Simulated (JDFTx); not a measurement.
**Band-structure run of ZrB$_{2}$**

The run: band-structure run of ZrB$_{2}$ (P6/mmm, 3 atoms in the cell). Method and program: Kohn-Sham DFT of a periodic cell, PBEsol, SG15-PBE-1.2, no spin polarisation (JDFTx 1.7.0 (patched build)).

The structure derives from an entry of the Crystallography Open Database.

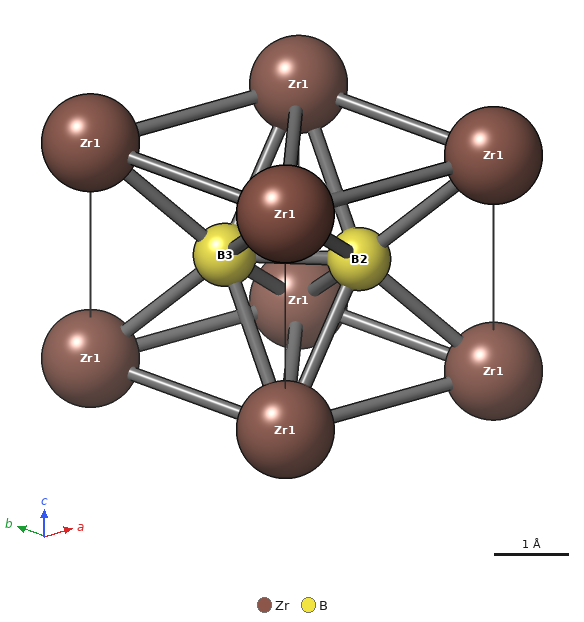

The structure (ball-and-stick view of the cell of the calculation, seen at an oblique angle; atoms are numbered from 1 in the order of the input). An atom can appear more than once, as a periodic image.

**Key numbers**

| quantity | value |
| --- | --- |
| outcome | converged |
| space group (tolerance 0.01 Å) | P6/mmm (191) |
| electrons treated | 18 |
| gap on the band path | 0.00 eV |
| hardware | 1 thread of Arm Neoverse V1, 24 GiB of memory available, shared host |
| wall time | 25 s |
| peak memory | 0.08 GiB |

**Notes**

Points of doubt noted for this run: coarse mesh.

**The input**
```
lattice \
    5.9904318151    -2.9952159075     0.0000000000 \
    0.0000000000     5.1878661315     0.0000000000 \
    0.0000000000     0.0000000000     6.6764023983
coords-type Lattice
ion Zr     0.0000000000     0.0000000000     0.0000000000 1
ion B      0.6666666667     0.3333333333     0.5000000000 1
ion B      0.3333333333     0.6666666667     0.5000000000 1

ion-species pseudo/Zr.upf
ion-species pseudo/B.upf
elec-cutoff 40 320
elec-ex-corr gga-PBEsol
elec-smearing Fermi 0.0018374661
elec-n-bands 15
electronic-minimize nIterations 30 energyDiffThreshold 1e-06
davidson-band-ratio 1.3
forces-output-coords Cartesian
include path.kpoints
symmetries none
fix-electron-density run.$VAR

dump-name bands.$VAR
dump End Ecomponents EigStats BandEigs Kpoints Forces
```

**File path.kpoints**
```
kpoint +0.0000000000 +0.0000000000 +0.0000000000 0.020000000000
kpoint +0.1000000000 +0.0000000000 +0.0000000000 0.020000000000
kpoint +0.2000000000 +0.0000000000 +0.0000000000 0.020000000000
kpoint +0.3000000000 +0.0000000000 +0.0000000000 0.020000000000
kpoint +0.4000000000 +0.0000000000 +0.0000000000 0.020000000000
kpoint +0.5000000000 +0.0000000000 +0.0000000000 0.020000000000
kpoint +0.4444444444 +0.1111111111 +0.0000000000 0.020000000000
kpoint +0.3888888889 +0.2222222222 +0.0000000000 0.020000000000
kpoint +0.3333333333 +0.3333333333 +0.0000000000 0.020000000000
kpoint +0.2857142857 +0.2857142857 +0.0000000000 0.020000000000
kpoint +0.2380952381 +0.2380952381 +0.0000000000 0.020000000000
kpoint +0.1904761905 +0.1904761905 +0.0000000000 0.020000000000
kpoint +0.1428571429 +0.1428571429 +0.0000000000 0.020000000000
kpoint +0.0952380952 +0.0952380952 +0.0000000000 0.020000000000
kpoint +0.0476190476 +0.0476190476 +0.0000000000 0.020000000000
kpoint +0.0000000000 +0.0000000000 +0.0000000000 0.020000000000
kpoint +0.0000000000 +0.0000000000 +0.1250000000 0.020000000000
kpoint +0.0000000000 +0.0000000000 +0.2500000000 0.020000000000
kpoint +0.0000000000 +0.0000000000 +0.3750000000 0.020000000000
kpoint +0.0000000000 +0.0000000000 +0.5000000000 0.020000000000
kpoint +0.0833333333 +0.0000000000 +0.5000000000 0.020000000000
kpoint +0.1666666667 +0.0000000000 +0.5000000000 0.020000000000
kpoint +0.2500000000 +0.0000000000 +0.5000000000 0.020000000000
kpoint +0.3333333333 +0.0000000000 +0.5000000000 0.020000000000
kpoint +0.4166666667 +0.0000000000 +0.5000000000 0.020000000000
kpoint +0.5000000000 +0.0000000000 +0.5000000000 0.020000000000
kpoint +0.4444444444 +0.1111111111 +0.5000000000 0.020000000000
kpoint +0.3888888889 +0.2222222222 +0.5000000000 0.020000000000
kpoint +0.3333333333 +0.3333333333 +0.5000000000 0.020000000000
kpoint +0.2916666667 +0.2916666667 +0.5000000000 0.020000000000
kpoint +0.2500000000 +0.2500000000 +0.5000000000 0.020000000000
kpoint +0.2083333333 +0.2083333333 +0.5000000000 0.020000000000
kpoint +0.1666666667 +0.1666666667 +0.5000000000 0.020000000000
kpoint +0.1250000000 +0.1250000000 +0.5000000000 0.020000000000
kpoint +0.0833333333 +0.0833333333 +0.5000000000 0.020000000000
kpoint +0.0416666667 +0.0416666667 +0.5000000000 0.020000000000
kpoint +0.0000000000 +0.0000000000 +0.5000000000 0.020000000000
kpoint +0.5000000000 +0.0000000000 +0.5000000000 0.020000000000
kpoint +0.5000000000 +0.0000000000 +0.4000000000 0.020000000000
kpoint +0.5000000000 +0.0000000000 +0.3000000000 0.020000000000
kpoint +0.5000000000 +0.0000000000 +0.2000000000 0.020000000000
kpoint +0.5000000000 +0.0000000000 +0.1000000000 0.020000000000
kpoint +0.5000000000 +0.0000000000 +0.0000000000 0.020000000000
kpoint +0.3333333333 +0.3333333333 +0.0000000000 0.020000000000
kpoint +0.3333333333 +0.3333333333 +0.0833333333 0.020000000000
kpoint +0.3333333333 +0.3333333333 +0.1666666667 0.020000000000
kpoint +0.3333333333 +0.3333333333 +0.2500000000 0.020000000000
kpoint +0.3333333333 +0.3333333333 +0.3333333333 0.020000000000
kpoint +0.3333333333 +0.3333333333 +0.4166666667 0.020000000000
kpoint +0.3333333333 +0.3333333333 +0.5000000000 0.020000000000
```

Launched with:
```bash
jdftx -c 1 -i bands.in -o bands.out
```

**Output**
```
*************** JDFTx 1.7.0 (patched build) ***************

Input parsed successfully to the following command list (including defaults):
[... the input with its defaults ...]

---------- Initializing the Grid ----------
R =
[      5.99043     -2.99522            0  ]
[            0      5.18787            0  ]
[            0            0       6.6764  ]
unit cell volume = 207.486
G =
[    1.04887   0.605565         -0  ]
[          0    1.21113          0  ]
[          0         -0   0.941103  ]
Minimum fftbox size, Smin = [  52  52  56  ]
Chosen fftbox size, S = [  54  54  56  ]

---------- Initializing tighter grid for wavefunction operations ----------
R =
[      5.99043     -2.99522            0  ]
[            0      5.18787            0  ]
[            0            0       6.6764  ]
unit cell volume = 207.486
G =
[    1.04887   0.605565         -0  ]
[          0    1.21113          0  ]
[          0         -0   0.941103  ]
Minimum fftbox size, Smin = [  36  36  40  ]
Chosen fftbox size, S = [  36  36  40  ]

---------- Exchange Correlation functional ----------
Initalized PBEsol GGA exchange.
Initalized PBEsol GGA correlation.

---------- Setting up pseudopotentials ----------
Width of ionic core gaussian charges (only for fluid interactions / plotting) set to 0

Reading pseudopotential file 'pseudo/Zr.upf':
  'Zr' pseudopotential, 'PBE' functional
  Generated using ONCVPSP code by D. R. Hamann
  12 valence electrons, 0 orbitals, 6 projectors, 602 radial grid points, with lMax = 2
  Core radius for overlap checks: 2.10 bohrs.

Reading pseudopotential file 'pseudo/B.upf':
  'B' pseudopotential, 'PBE' functional
  Generated using ONCVPSP code by D. R. Hamann
  3 valence electrons, 0 orbitals, 4 projectors, 602 radial grid points, with lMax = 1
  Core radius for overlap checks: 1.60 bohrs.

Initialized 2 species with 3 total atoms.

Folded 50 k-points by 1x1x1 to 50 k-points.

---------- Setting up k-points, bands, fillings ----------
No reducable k-points.
Computing the number of bands and number of electrons
Calculating initial fillings.
nElectrons:  18.000000   nBands: 15   nStates: 50

----- Setting up reduced wavefunction bases (one per k-point) -----
average nbasis = 2506.360 , ideal nbasis = 2507.110

---------- Setting up ewald sum ----------
Optimum gaussian width for ewald sums = 1.966616 bohr.
Real space sum over 1089 unit cells with max indices [  5  5  4  ]
Reciprocal space sum over 2535 terms with max indices [  6  6  7  ]

---------- Allocating electronic variables ----------
Reading n from file 'run.n' ... done
Initializing wave functions:  (No orbitals for LCAO)  bandwidth-limited random numbers

----------- Band structure minimization -------------
Minimization will be done independently for each quantum number.

---- Minimization of quantum number:     0  [ +0.0000000 +0.0000000 +0.0000000 ]  0.040000000 ----
BandDavidson: Iter:   0  Eband: +0.371980441230163
BandDavidson: Iter:   1  Eband: +0.204004294326316  dEband: -1.679761e-01
BandDavidson: Iter:   2  Eband: +0.172497256383888  dEband: -3.150704e-02
BandDavidson: Iter:   3  Eband: +0.166141160394463  dEband: -6.356096e-03
[... 822 lines of inner loops ...]
BandDavidson: Iter:  10  Eband: +0.169894715545908  dEband: -1.264769e-06
BandDavidson: Iter:  11  Eband: +0.169894306596522  dEband: -4.089494e-07
BandDavidson: Converged (dEband<1.000000e-06)
	FillingsUpdate:  mu: +0.588725908  nElectrons: 18.000000
WARNING: these k-points are no uniform mesh, so that mu and the fillings of partly filled bands are only those of these points: take mu from the calculation that made the density or potential.

Dumping 'bands.eigStats' ...
	eMin: -1.205409 at state 0 ( [ +0.000000 +0.000000 +0.000000 ] spin 0 )
	HOMO: +0.587118 at state 20 ( [ +0.083333 +0.000000 +0.500000 ] spin 0 )
	mu  : +0.588726
	LUMO: +0.589107 at state 6 ( [ +0.444444 +0.111111 +0.000000 ] spin 0 )
	eMax: +1.003352 at state 8 ( [ +0.333333 +0.333333 +0.000000 ] spin 0 )
	HOMO-LUMO gap: +0.001990
	Optical gap  : +0.026352 at state 20 ( [ +0.083333 +0.000000 +0.500000 ] spin 0 )
Done!
```
